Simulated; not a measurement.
# Run report: TiAl, single-point calculation

System: TiAl (P-6m2, 2 atoms in the cell).
Method: DFT PBEsol, scalar-relativistic, plane waves, PAW, PAW set soft_1, no spin polarisation.

The structure derives from a Materials Project entry. Figures and captions count atoms from 1; the log counts them from 0 in places.

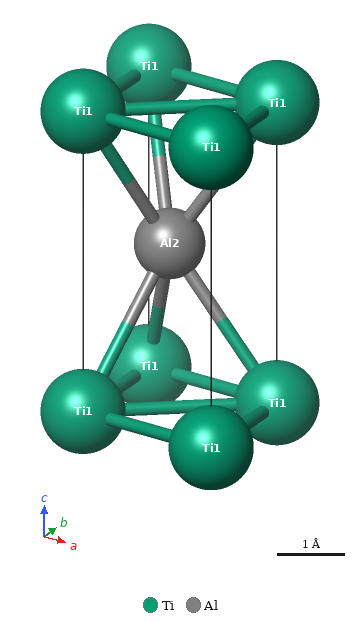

The structure as given in the input (ball-and-stick view of the cell of the calculation, seen slightly off an axis; atoms are numbered from 1 in the order of the input). Near neighbours in the crystal (not all of them lie inside the picture): Ti has 6 Al at 2.87 Å and 6 Ti at 2.94 Å; Al has 6 Al at 2.94 Å and 6 Ti at 2.87 Å.

The input:
```yaml
crystal:
  lattice:
    - [2.9425, 0.0, 0.0]
    - [-1.47125, 2.5482797506, 0.0]
    - [0.0, 0.0, 4.6191923846]
  atoms:
    - { symbol: Ti, position: [0.0, 0.0, 0.0] }
    - { symbol: Al, position: [0.3333333333, 0.6666666667, 0.5] }
basis:
  ecutwfc: 520.0
kpoints:
  mp_grid: { grid: [18, 18, 10] }
hamiltonian:
  xc: pbesol
  pseudopotentials: { kind: paw, paw: { folder: soft_1 } }
scf:
  occupations: { method: gaussian, width: 0.15 }
output:
  forces: true
  stress: true
  eigenvalues: true
  write_density: true
  write_potential: true
  elf: true
  volumetric_format: npy
```

Run as:
```bash
dft run input.yaml --threads 1 --pin off --max-ram 2048MiB --backend cpu --events-out ev --progress --plain --runs-dir out
```

What the program printed:
```
Warning: [file] the record states the generating functional pbe (its physics header spells it `PBE`), which answers neither for hamiltonian.xc's functional nor for the pbesol family's — results may be inconsistent (PPs are generated against a specific XC)
Warning: [file] the record states the generating functional pbe (its physics header spells it `PBE`), which answers neither for hamiltonian.xc's functional nor for the pbesol family's — results may be inconsistent (PPs are generated against a specific XC)
Engine: dft, aarch64-unknown-linux-gnu
Pseudopotentials: kind: paw
Pseudopotential: Ti, paw, valence charge 12, recommended cutoff 420 eV (normal), [file]
Pseudopotential: Al, paw, valence charge 3, recommended cutoff 420 eV (normal), [file]
Functional definition: PBEsol
  exchange = pbesol_x
  correlation = pbesol_c
Crystal: 2 atoms, lattice volume = 34.636 Å³
Basis set: ecut = 520 eV, 953 PW (Γ), exchange–correlation on 48×48×72 points (8 copies of the dense FFT grid, shifted against one another)
Bands: 12, of which v1, the nominal top of the filled ones, is band 8 counted from 1 (7 counted from 0)
Symmetry: 12 space group operations
Space group: P-6m2 (ITA 187), of the structure as read, at distance tolerance 3.3e-5 Å
k-points: 222 of 3240 (time reversal used)
Non-local potential: Ti, projectors of the file, l = 0: 3, l = 1: 2, l = 2: 3, l = 3: 1
Non-local potential: Al, projectors of the file, l = 0: 2, l = 1: 2, l = 2: 1
PAW form: soft (Blöchl's): semilocal exchange-correlation on the pseudo side does not see the compensation charge
PAW frozen core: Ti, regenerated for the run's functional, and the local potential with it (the file was generated under x = pbe(κ = 0.804, μ = 0.2195149727645171), c = pbe(β = 0.06672455060314922))
PAW frozen core: Al, regenerated for the run's functional, and the local potential with it (the file was generated under x = pbe(κ = 0.804, μ = 0.2195149727645171), c = pbe(β = 0.06672455060314922))
PAW one-centre angular grid: Ti, 590 points (default); XC on 64 Gauss nodes
PAW one-centre angular grid: Al, 110 points (default); XC on 64 Gauss nodes
Initial density: superposition of atomic densities (chi_scale 0.1, normalization cell, long waves kept (reshape's long-wave potential 0.00 eV rms))
Initial wavefunctions: pseudopotential atomic-orbital guess
Functional: x = pbesol(κ = 0.804, μ = 0.12345679012345678), c = pbesol(β = 0.046)
SCF iter   1: F=—  HF=-2999.257279 eV  |F-HF|=—  |Δ(HF+E_count)|=         —  Δρ=4.50e-2  dr2=9.01e-1  ethr=3.10e-3  ⟨swp⟩=4.7  Hψ=13419  notcnv=0
preconditioner: auto → none  [metal: Δε(μ)=0.008 eV  Ē_g=5.133 eV  σ=0.150 eV  W_gap=0.03  n_scr=2 (ndim 8)  ℏωp=16.7 eV  f_vac=0.000  D(μ)=2.40/eV (n_scr^D=22)  sad-step TF]
SCF iter   2: F=—  HF=-2999.038748 eV  |F-HF|=—  |Δ(HF+E_count)|=   2.19e-1  Δρ=2.22e-2  dr2=3.30e-1  ethr=3.10e-3  ⟨swp⟩=2.1  Hψ=5421  notcnv=0  defer=37
SCF iter   3: F=—  HF=-2998.926152 eV  |F-HF|=—  |Δ(HF+E_count)|=   1.13e-1  Δρ=6.14e-3  dr2=2.47e-2  ethr=2.20e-3  ⟨swp⟩=2.0  Hψ=4350  notcnv=0  defer=37
SCF iter   4: F=—  HF=-2998.919134 eV  |F-HF|=—  |Δ(HF+E_count)|=   7.02e-3  Δρ=1.39e-3  dr2=7.99e-4  ethr=1.65e-4  ⟨swp⟩=2.3  Hψ=5656  notcnv=0  defer=32
SCF iter   5: F=—  HF=-2998.918899 eV  |F-HF|=—  |Δ(HF+E_count)|=   2.35e-4  Δρ=2.76e-4  dr2=2.20e-5  ethr=5.33e-6  ⟨swp⟩=2.1  Hψ=3373  notcnv=0  defer=32
SCF iter   6: F=—  HF=-2998.918890 eV  |F-HF|=—  |Δ(HF+E_count)|=   8.81e-6  Δρ=4.14e-5  dr2=3.21e-7  ethr=1.47e-7  ⟨swp⟩=2.1  Hψ=3401  notcnv=0  defer=32
SCF iter   7: F=-2998.918891 eV  HF=-2998.918891 eV  |F-HF|=9.79e-10  |Δ(HF+E_count)|=   3.21e-7  Δρ=4.13e-6  dr2=3.23e-9  ethr=6.67e-10  ⟨swp⟩=7.9  Hψ=15527  notcnv=0
SCF 1 converged in 7 iterations: F = -2998.918891 eV  dr2 = 3.23e-9
  greatest PAW one-centre occupation: 0.999 electrons in one spin orbital (limit 2), on the Ti atom at site 0 (counted from 0), in its partial waves of l = 0
```

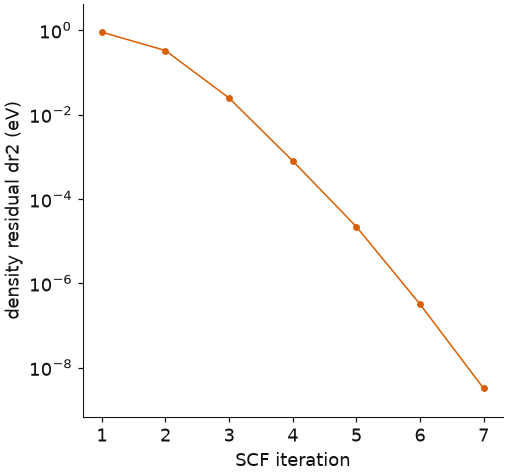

Convergence of the self-consistent field: density residual dr2 against the SCF iteration. The residual falls at every step.

```
SCF converged after 7 iterations
Free energy (F): -2998.918891 eV
Harris-Foulkes:  -2998.918891 eV  (|F-HF|=9.79e-10)
Internal energy: -2998.887961 eV  (E = F + TS)
E sigma→0 (E₀):  -2998.903426 eV
Entropy (-TS):   -0.030930 eV (-15.465 meV/atom)
Fermi energy:    9.789469 eV
--- Per-component energies (eV) ---
  E_band       = -178.849235
  E_kinetic    = 301.356221
  E_local      = -1216.269812  (includes V_loc(G=0)·N_el)
  E_nonlocal   = 71.992374
  E_hartree    = 506.883353
  E_xc         = -151.954938
  E_vxc        = -173.395262  (∫ρ·V_xc dr)
  E_paw        = -1473.666535  (= ΣΔE_a)
  E_vpaw       = -176.298576  (= ΣTr[D̂ρ^β])
  E_aug_tail   = -0.000026  (compensation charges beyond the density's cutoff)
  E_ewald      = -1037.387121
  E_core_change = 0.158524  (= ΣΔE_core)
  E_smearing   = -0.030930  (= −TS)
  E_closure    = 0.000000  (closes the sum)
  Σ components = -2998.918891   (vs F -2998.918891, Δ=0.00e0)
--- Forces (eV/Å), atoms counted from 1 ---
  atom   1  Ti    -0.00000000     0.00000000     0.00000000
  atom   2  Al     0.00000000    -0.00000000     0.00000000
  max |Σ_I F_I| component: 7.03e-17 eV/Å
--- Stress (GPa, compression-positive) ---
       -6.992010       0.000000       0.000000
        0.000000      -6.992010       0.000000
        0.000000       0.000000      -4.334464
  P = ⅓ Tr σ = -6.1062 GPa (-61.062 kbar)
--- Band table (eV; the first three rows and the last of 222) ---
  k-point 0: bands = ["-46.5743", "-23.0014", "-22.6490", "-22.6490", "1.1420", "7.6895", "8.2939", "10.9904", "10.9904", "12.3169", "12.3169", "13.9305"]
  k-point 1: bands = ["-46.5743", "-23.0019", "-22.6489", "-22.6489", "1.2074", "7.1414", "8.6970", "10.9922", "10.9922", "12.3077", "12.3077", "14.1603"]
  k-point 2: bands = ["-46.5742", "-23.0030", "-22.6489", "-22.6489", "1.3949", "6.3276", "9.1221", "10.9967", "10.9967", "12.2839", "12.2839", "14.7957"]
  k-point 221: bands = ["-46.4941", "-22.9691", "-22.9660", "-22.9214", "7.7184", "7.8531", "9.0847", "9.1677", "9.7867", "10.9996", "13.1664", "14.0701"]
```

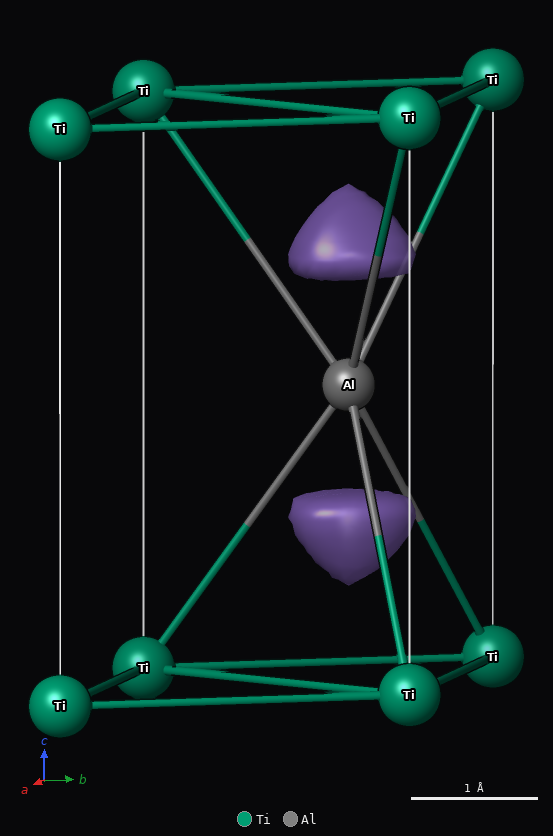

Isosurface of the electron localisation function at 0.75 (purple), seen slightly off an axis. Only the valence region is drawn (cores and ρ < 0.01 e/Å³ removed). Sticks mark near contacts. The outline is the cell set on symmetry axes. Values along the shortest contacts: Ti–Al (2.85 Å): the ELF is about 0.40 at the midpoint (nearly free electrons, as in a simple metal). Ti–Ti (2.90 Å): the ELF is about 0.30 at the midpoint (no shared electron pair). The fields are those of the smooth PAW valence density.

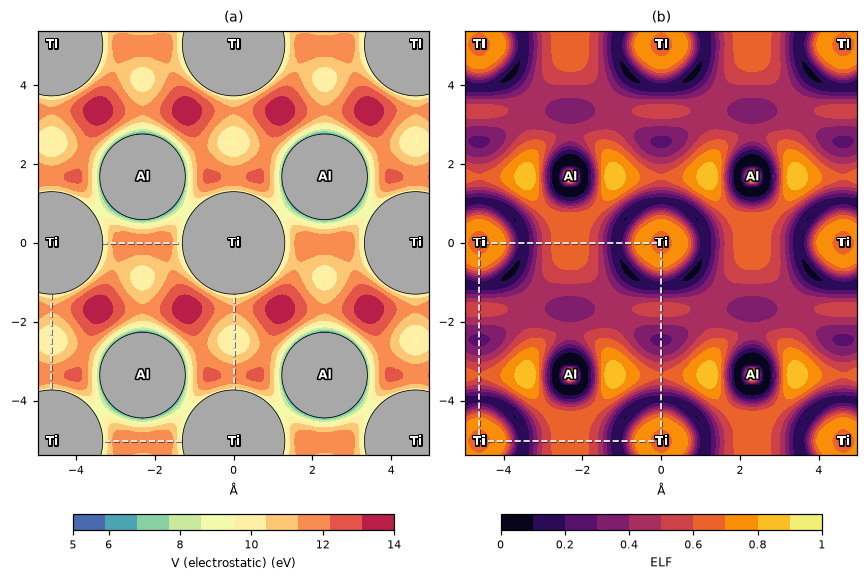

(a) electrostatic potential energy of an electron; (b) electron localisation function on the (110) plane of the conventional cell. Grey discs, where drawn, cover atomic cores. The section cuts through Ti and Al sites. The ELF has a maximum of about 0.55 in the space between the atoms. The strong features right at Ti lie inside the PAW spheres (semicore, d or f shells) and say nothing about bonding. Outside the cores the potential energy rises away from the atoms and is highest about 2.0 Å from the nearest atoms; outside the discs it spans about 8 eV, and its zero is arbitrary.

Key numbers:

| quantity | value |
| --- | --- |
| outcome | converged |
| space group (tolerance 0.01 Å) | P-6m2 (187) |
| electrons treated | 15 |
| free energy | −2998.9189 eV |
| Fermi energy | 9.789 eV |
| gap on the k-point mesh | none (metallic) |
| pressure | −6.11 GPa |
| largest force (length of the vector) | under 0.001 eV/Å |
| hardware | 1 thread of Arm Neoverse N1, 98 GiB of memory available, shared host |
| wall time | 26 s |
| peak memory | 0.42 GiB |

The program warns: the PAW datasets were made with another functional. The cell is under a tension of 6.1 GPa at this level, so it is not at its equilibrium volume.
